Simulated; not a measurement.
# How phonons limit the conductivity of Al₂Cu

Khatyrkite (Al₂Cu, space group I4/mcm, No. 140); a = 6.083 Å and c = 4.833 Å. Computed with PBE: phonons by linear response on 4 × 4 × 4 wavevectors and couplings interpolated to a 16 × 16 × 16 mesh, at the computed lattice constants.

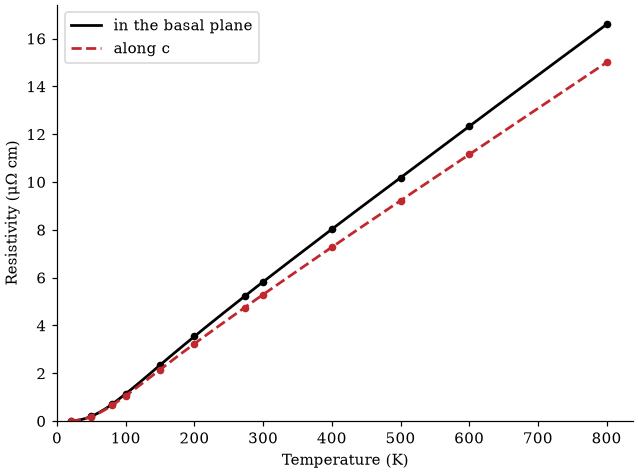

At 300 K scattering by phonons gives 5.83 μΩ cm in the basal plane and 5.29 μΩ cm along c. Above room temperature the resistivity in the basal plane rises as T to the power 1.07, almost in proportion to T. Between 20 and 50 K the resistivity rises as T to the power 3.7: fewer phonons are excited, and those that are scatter electrons through small angles. Between the two finest meshes of electron states the mean over directions at 300 K still changes by 4 %. Impurities, defects and surfaces, which add to the resistivity of a real sample, are left out.

Measured cost: 6.6 min on 1 × NVIDIA GB200 (shared by up to 2 runs) with 16 threads of Arm Neoverse V2, shared host (DFPT phonons and electron-phonon coupling, PBE, Al2Cu, 6 atoms, k-mesh 8×8×8, cutoff 420 eV, q-mesh 4×4×4, dense mesh 16×16×16).
